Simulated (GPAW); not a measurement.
# The Li K edge of LiMg, by direction of the field

LiMg (space group P6̄m2, No. 187), with a = 3.108 Å and c = 5.025 Å. The absorbing Li atom has six Mg at 3.09 Å and six Li at 3.11 Å as nearest neighbours. The Li K edge was computed with LDA in GPAW, from dipole transitions into the empty bands. One of the 16 atoms of the repeated cell carries a core hole, and the excited electron sits in the lowest empty state. Each line is drawn as a Gaussian of 0.9 eV full width that widens to 3.5 eV at 25 eV.

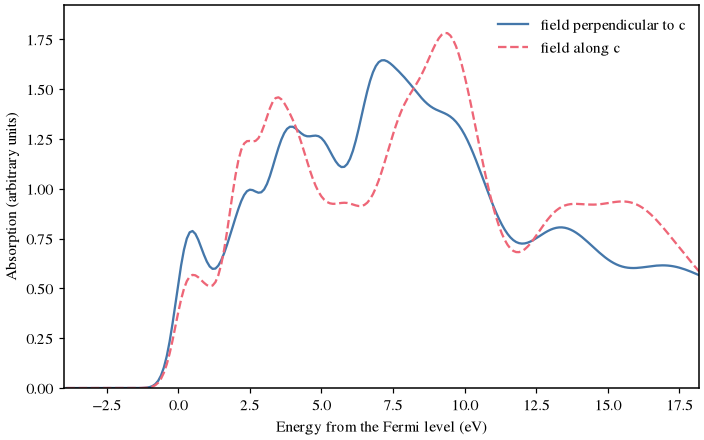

The highest maximum belongs to the field along c, at 9.3 eV; the curve for the field perpendicular to c peaks at 7.2 eV with 92 % of that height. The 1s level is round, so the dependence on direction comes from the empty p states alone. The cell is small for a core hole: its images are 7.4 Å away. Whether LiMg takes this structure at room conditions isn't tested here.

What the underlying runs cost (GPAW, LDA, LiMg, cutoff 500 eV), all on 4 MPI ranks of Arm Neoverse V1, shared host:

| run | atoms | k-mesh | spectrum's k-mesh | empty bands | core hole | wall time |
| --- | --- | --- | --- | --- | --- | --- |
| SCF | 2 | 9×9×5 | – | – | – | 5.1 s |
| core-level spectrum | 16 | 3×3×3 | 4×4×4 | 202 | XCH | 6.7 min |
